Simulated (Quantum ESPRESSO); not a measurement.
## CsCaH3 (Pm-3m): how dense a q mesh

Wanted: the dispersion of CsCaH3 (Pm-3m) from q meshes of several sizes.

Method: DFT LDA, scalar-relativistic, plane waves, GBRV ultrasoft pseudopotentials, in Quantum ESPRESSO 7.5.

## (1) The structure

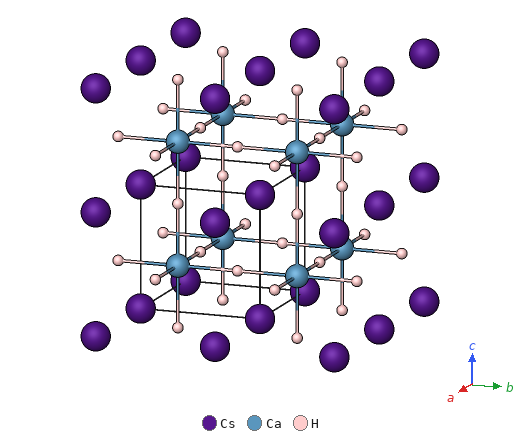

The cell as given, slightly off an axis (caesium purple, calcium blue, hydrogen pink). 2×2×2 cells are drawn. Some periodic images of atoms are drawn too.

## (2) A probe with smearing

A cheap run with smearing and empty bands tells whether the crystal has a gap, which decides between fixed occupations and smearing later on.

Input file probe.in:

```
&CONTROL
  calculation = 'scf'
  prefix      = 'x'
  outdir      = './tmp'
  pseudo_dir  = './pseudo'
  tprnfor     = .true.
  tstress     = .true.
  verbosity   = 'high'
/
&SYSTEM
  ibrav       = 1
  celldm(1)   = 8.73277591
  nat         = 5
  ntyp        = 3
  ecutwfc     = 40.0
  ecutrho     = 240.0
  occupations = 'smearing'
  smearing    = 'gaussian'
  degauss     = 0.01
/
&ELECTRONS
  conv_thr         = 1.0d-07
  mixing_beta      = 0.7
  electron_maxstep = 100
/
ATOMIC_SPECIES
 Cs    132.9055  Cs.upf
 Ca     40.0780  Ca.upf
 H       1.0080  H.upf
ATOMIC_POSITIONS crystal
 Cs     0.000000000   0.000000000   0.000000000
 Ca     0.500000000   0.500000000   0.500000000
 H      0.500000000   0.000000000   0.500000000
 H      0.000000000   0.500000000   0.500000000
 H      0.500000000   0.500000000   0.000000000
K_POINTS automatic
 4 4 4 0 0 0
```

Command:

```sh
OMP_NUM_THREADS=1 mpirun -n 4 pw.x -nk 4 -in probe.in > probe.out
```

What it wrote:

```text
[banners, grids, parts of the stress and lines that vanish by symmetry left out]
Program PWSCF v.7.5
     bravais-lattice index     =            1
     lattice parameter (alat)  =       8.7328  a.u.
[...]
kinetic-energy cutoff     =      40.0000  Ry
     charge density cutoff     =     240.0000  Ry
     scf convergence threshold =      1.0E-07
[...]
Exchange-correlation=  SLA  PZ   NOGX NOGC
                           (   1   1   0   0   0   0   0)
[...]
48 Sym. Ops., with inversion, found
[...]
(     0          1          0      )
                  (     0          0          1      )
[...]
(  0.0000000  1.0000000  0.0000000 )
                  (  0.0000000  0.0000000  1.0000000 )
[...]
(     0         -1          0      )
                  (     0          0          1      )
[...]
( -1.0000000  0.0000000  0.0000000 )
                  (  0.0000000  1.0000000  0.0000000 )
[...]
number of k points=    10  Gaussian smearing, width (Ry)=  0.0100
[...]
End of self-consistent calculation
[...]
the Fermi energy is     4.5387 ev
!    total energy              =    -141.54615086 Ry
[...]
convergence has been achieved in   6 iterations
[...]
atom    1 type  1   force =     0.00000000    0.00000000    0.00000000
     atom    2 type  2   force =     0.00000000    0.00000000    0.00000000
     atom    3 type  3   force =     0.00000000    0.00000000    0.00000000
     atom    4 type  3   force =     0.00000000    0.00000000    0.00000000
     atom    5 type  3   force =     0.00000000    0.00000000    0.00000000
[...]
Total force =     0.000000     Total SCF correction =     0.000000
[...]
total   stress  (Ry/bohr**3)                   (kbar)     P=      -23.97
[...]
XML data file, charge density, pseudopotentials, collected wavefunctions

   JOB DONE.
```

Run time: 3.3 s. Hardware: 4 MPI ranks of Arm Neoverse V2, shared host; 13 s of CPU time.

Numbers from this step:

```
volume per atom   : 19.74 Å³
pressure          : -2.397 GPa
gap on the k-mesh : 2.810 eV
```

A gap of 2.8 eV opens on this mesh, so the crystal is taken as an insulator; the start stands at -2.4 GPa.

## (3) Relaxation

Frequencies change by per cents with a per cent of volume, so the structure is first brought to rest at this level of theory.

Input file relax.in:

```
&CONTROL
  calculation   = 'vc-relax'
  prefix        = 'x'
  outdir        = './tmp'
  pseudo_dir    = './pseudo'
  tprnfor       = .true.
  tstress       = .true.
  forc_conv_thr = 2.0d-05
  etot_conv_thr = 1.0d-07
  nstep         = 40
/
&SYSTEM
  ibrav       = 1
  celldm(1)   = 8.73277591
  nat         = 5
  ntyp        = 3
  ecutwfc     = 40.0
  ecutrho     = 240.0
  occupations = 'fixed'
  nbnd        = 13
/
&ELECTRONS
  conv_thr         = 1.0d-11
  mixing_beta      = 0.7
  electron_maxstep = 100
/
&IONS
/
&CELL
  press_conv_thr = 0.1
/
ATOMIC_SPECIES
 Cs    132.9055  Cs.upf
 Ca     40.0780  Ca.upf
 H       1.0080  H.upf
ATOMIC_POSITIONS crystal
 Cs     0.000000000   0.000000000   0.000000000
 Ca     0.500000000   0.500000000   0.500000000
 H      0.500000000   0.000000000   0.500000000
 H      0.000000000   0.500000000   0.500000000
 H      0.500000000   0.500000000   0.000000000
K_POINTS automatic
 4 4 4 0 0 0
```

Command:

```sh
OMP_NUM_THREADS=1 mpirun -n 4 pw.x -nk 4 -in relax.in > relax.out
```

What it wrote:

```text
[banners, grids, parts of the stress and lines that vanish by symmetry left out]
[banner, memory and clock lines left out]
Program PWSCF v.7.5

[...]
kinetic-energy cutoff     =      40.0000  Ry
     charge density cutoff     =     240.0000  Ry
     scf convergence threshold =      1.0E-11
[...]
energy convergence thresh.=      1.0E-07
     force convergence thresh. =      2.0E-05
     press convergence thresh. =      1.0E-01
     Exchange-correlation=  SLA  PZ   NOGX NOGC
                           (   1   1   0   0   0   0   0)
[...]
48 Sym. Ops., with inversion, found
[...]
number of k points=    10
[...]
End of self-consistent calculation
[...]
highest occupied, lowest unoccupied level (ev):     2.8205    5.6306
!    total energy              =    -141.54615089 Ry
[...]
convergence has been achieved in  10 iterations
[...]
atom    1 type  1   force =     0.00000000    0.00000000    0.00000000
     atom    2 type  2   force =     0.00000000    0.00000000    0.00000000
     atom    3 type  3   force =     0.00000000    0.00000000    0.00000000
     atom    4 type  3   force =     0.00000000    0.00000000    0.00000000
     atom    5 type  3   force =     0.00000000    0.00000000    0.00000000
     Total force =     0.000000     Total SCF correction =     0.000000
[...]
total   stress  (Ry/bohr**3)                   (kbar)     P=      -24.05
[...]
number of bfgs steps    =   0
[...]
CELL_PARAMETERS (alat=  8.73277591)
[...]
ATOMIC_POSITIONS (crystal)
Cs               0.0000000000        0.0000000000        0.0000000000
Ca               0.5000000000        0.5000000000        0.5000000000
H                0.5000000000        0.0000000000        0.5000000000
H                0.0000000000        0.5000000000        0.5000000000
[...]
New effective cutoffs (rho, wfc):  241.13   40.32
[...]
End of self-consistent calculation
[...]
highest occupied, lowest unoccupied level (ev):     2.9246    5.7200
!    total energy              =    -141.54740961 Ry
[...]
convergence has been achieved in   6 iterations
[...]
atom    1 type  1   force =     0.00000000    0.00000000    0.00000000
     atom    2 type  2   force =     0.00000000    0.00000000    0.00000000
     atom    3 type  3   force =     0.00000000    0.00000000    0.00000000
     atom    4 type  3   force =     0.00000000    0.00000000    0.00000000
     atom    5 type  3   force =     0.00000000    0.00000000    0.00000000
     Total force =     0.000000     Total SCF correction =     0.000000
[...]
total   stress  (Ry/bohr**3)                   (kbar)     P=      -21.66
[...]
number of bfgs steps    =   1
[...]
WARNING: bfgs curvature condition failed, Theta= 0.895
[...]
CELL_PARAMETERS (alat=  8.73277591)
[...]
ATOMIC_POSITIONS (crystal)
[...]
New effective cutoffs (rho, wfc):  244.13   40.82
[...]
End of self-consistent calculation
[...]
highest occupied, lowest unoccupied level (ev):     3.0847    5.8567
!    total energy              =    -141.54901943 Ry
[...]
convergence has been achieved in   9 iterations
[...]
atom    1 type  1   force =     0.00000000    0.00000000    0.00000000
     atom    2 type  2   force =     0.00000000    0.00000000    0.00000000
     atom    3 type  3   force =     0.00000000    0.00000000    0.00000000
[...]
total   stress  (Ry/bohr**3)                   (kbar)     P=      -11.47
[...]
number of bfgs steps    =   3
[...]
CELL_PARAMETERS (alat=  8.73277591)
[...]
ATOMIC_POSITIONS (crystal)
[...]
New effective cutoffs (rho, wfc):  255.88   42.78
[...]
End of self-consistent calculation
[...]
highest occupied, lowest unoccupied level (ev):     3.7319    6.3993
!    total energy              =    -141.55187064 Ry
[...]
convergence has been achieved in   8 iterations
[...]
Total force =     0.000000     Total SCF correction =     0.000000
[...]
total   stress  (Ry/bohr**3)                   (kbar)     P=       -0.40
[...]
number of bfgs steps    =   4
[...]
CELL_PARAMETERS (alat=  8.73277591)
[...]
ATOMIC_POSITIONS (crystal)
[...]
New effective cutoffs (rho, wfc):  256.13   42.83
[...]
End of self-consistent calculation
[...]
highest occupied, lowest unoccupied level (ev):     3.7462    6.4111
!    total energy              =    -141.55187176 Ry
[...]
convergence has been achieved in   7 iterations
[...]
Total force =     0.000000     Total SCF correction =     0.000000
[...]
total   stress  (Ry/bohr**3)                   (kbar)     P=        0.02
[...]
number of bfgs steps    =   5
[...]
CELL_PARAMETERS (alat=  8.73277591)
[...]
ATOMIC_POSITIONS (crystal)
[...]
New effective cutoffs (rho, wfc):  256.11   42.82
[...]
End of self-consistent calculation
[...]
highest occupied, lowest unoccupied level (ev):     3.7453    6.4104
!    total energy              =    -141.55187177 Ry
[...]
convergence has been achieved in   4 iterations
[...]
atom    3 type  3   force =     0.00000000    0.00000000    0.00000000
     atom    4 type  3   force =     0.00000000    0.00000000    0.00000000
     atom    5 type  3   force =     0.00000000    0.00000000    0.00000000
     Total force =     0.000000     Total SCF correction =     0.000000
[...]
total   stress  (Ry/bohr**3)                   (kbar)     P=       -0.00
[...]
bfgs converged in   7 scf cycles and   6 bfgs steps
[...]
End of BFGS Geometry Optimization
     Final enthalpy           =    -141.5518717688 Ry
     File ./tmp/x.bfgs deleted, as requested
[...]
CELL_PARAMETERS (alat=  8.73277591)
[...]
ATOMIC_POSITIONS (crystal)
[...]
H                0.0000000000        0.5000000000        0.5000000000
H                0.5000000000        0.5000000000        0.0000000000
[...]
Final scf calculation at the relaxed structure.
[...]
kinetic-energy cutoff     =      40.0000  Ry
     charge density cutoff     =     240.0000  Ry
     scf convergence threshold =      1.0E-13
[...]
press convergence thresh. =      1.0E-01
     Exchange-correlation=  SLA  PZ   NOGX NOGC
                           (   1   1   0   0   0   0   0)
[...]
48 Sym. Ops., with inversion, found
[...]
number of k points=    10
[...]
End of self-consistent calculation
[...]
highest occupied, lowest unoccupied level (ev):     3.7453    6.4104
!    total energy              =    -141.55183812 Ry
[...]
convergence has been achieved in  11 iterations
[...]
atom    1 type  1   force =     0.00000000    0.00000000    0.00000000
     atom    2 type  2   force =     0.00000000    0.00000000    0.00000000
     atom    3 type  3   force =     0.00000000    0.00000000    0.00000000
     atom    4 type  3   force =     0.00000000    0.00000000    0.00000000
     atom    5 type  3   force =     0.00000000    0.00000000    0.00000000
     Total force =     0.000000     Total SCF correction =     0.000000
[...]
total   stress  (Ry/bohr**3)                   (kbar)     P=        0.05
[...]
XML data file, charge density, pseudopotentials, collected wavefunctions
```

Elapsed: 21 s, on 4 MPI ranks; 82 s of CPU time.

The steps of the relaxation:

```csv
step,energy less that of the first step (eV),largest force (eV/Å),pressure (GPa),volume (Å³)
1,0.0000,0.0000,-2.41,98.69
2,-0.0171,0.0000,-2.17,97.48
3,-0.0390,0.0000,-1.78,95.69
4,-0.0632,0.0000,-1.15,93.05
5,-0.0778,0.0000,-0.04,89.18
6,-0.0778,0.0000,0.00,89.05
7,-0.0778,0.0000,0.00,89.05
8,-0.0774,0.0000,0.01,89.05
```

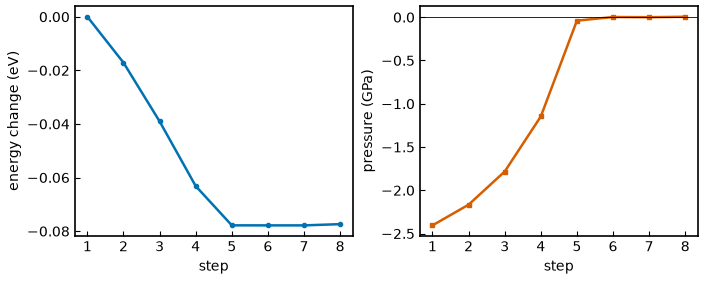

Energy and pressure along the relaxation.

```csv
"conventional cell, symmetrised",before,after,change
a (Å),4.621,4.466,-3.4 %
b (Å),4.621,4.466,-3.4 %
c (Å),4.621,4.466,-3.4 %
volume (Å³/atom),19.74,17.81,-9.8 %
```

Final coordinates:

```
CELL_PARAMETERS angstrom
4.46566 0.00000 0.00000
0.00000 4.46566 0.00000
0.00000 0.00000 4.46566
ATOMIC_POSITIONS crystal
Cs 0.00000 0.00000 0.00000
Ca 0.50000 0.50000 0.50000
H 0.50000 0.00000 0.50000
H 0.00000 0.50000 0.50000
H 0.50000 0.50000 0.00000
```

The last row of the table of steps is pw.x's closing run on a basis chosen anew for the final cell, so its energy can jump.

This step gave:

```
volume per atom   : 17.81 Å³
pressure          : 0.005 GPa
gap on the k-mesh : 2.665 eV
```

The volume changes by -9.8 % from the cell with which this run began.

## (4) Ground state

The response is built on this ground state, so it is converged far tighter than an energy would need. With a gap, occupations are fixed, which also allows the response to an electric field.

Input file scf.in:

```
&CONTROL
  calculation = 'scf'
  prefix      = 'x'
  outdir      = './tmp'
  pseudo_dir  = './pseudo'
  tprnfor     = .true.
  tstress     = .true.
/
&SYSTEM
  ibrav       = 1
  celldm(1)   = 8.43887366
  nat         = 5
  ntyp        = 3
  ecutwfc     = 40.0
  ecutrho     = 240.0
  occupations = 'fixed'
  nbnd        = 13
/
&ELECTRONS
  conv_thr         = 1.0d-12
  mixing_beta      = 0.7
  electron_maxstep = 100
/
ATOMIC_SPECIES
 Cs    132.9055  Cs.upf
 Ca     40.0780  Ca.upf
 H       1.0080  H.upf
ATOMIC_POSITIONS crystal
 Cs     0.000000000   0.000000000   0.000000000
 Ca     0.500000000   0.500000000   0.500000000
 H      0.500000000   0.000000000   0.500000000
 H      0.000000000   0.500000000   0.500000000
 H      0.500000000   0.500000000   0.000000000
K_POINTS automatic
 4 4 4 0 0 0
```

Command:

```sh
OMP_NUM_THREADS=1 mpirun -n 4 pw.x -nk 4 -in scf.in > scf.out
```

What it wrote:

```text
[banners, grids, parts of the stress and lines that vanish by symmetry left out]
[banner, memory and clock lines left out]
Program PWSCF v.7.5

[...]
kinetic-energy cutoff     =      40.0000  Ry
     charge density cutoff     =     240.0000  Ry
     scf convergence threshold =      1.0E-12
[...]
Exchange-correlation=  SLA  PZ   NOGX NOGC
                           (   1   1   0   0   0   0   0)
[...]
48 Sym. Ops., with inversion, found
[...]
number of k points=    10
[...]
End of self-consistent calculation
[...]
highest occupied, lowest unoccupied level (ev):     3.7453    6.4104
!    total energy              =    -141.55183812 Ry
[...]
convergence has been achieved in  10 iterations
[...]
atom    1 type  1   force =     0.00000000    0.00000000    0.00000000
     atom    2 type  2   force =     0.00000000    0.00000000    0.00000000
     atom    3 type  3   force =     0.00000000    0.00000000    0.00000000
     atom    4 type  3   force =     0.00000000    0.00000000    0.00000000
     atom    5 type  3   force =     0.00000000    0.00000000    0.00000000
     Total force =     0.000000     Total SCF correction =     0.000000
[...]
total   stress  (Ry/bohr**3)                   (kbar)     P=        0.05
[...]
XML data file, charge density, pseudopotentials, collected wavefunctions
```

Run time: 3.8 s. Hardware: 4 MPI ranks.

The cell stands at 0.005 GPa, close enough for phonons.

[end of part 1 of 3]

[Host names and launcher messages were left out of these logs when they were recorded.]

[Logs are printed without paths, hosts, clocks, repeated set-up lines and the standing remarks that a program may print on its own settings, such as how far it seeks lower states.]

[Hosts, paths, dates, database ids (printed as entryN), source tags and the programs' standing remarks are cut or masked in the printed files.]
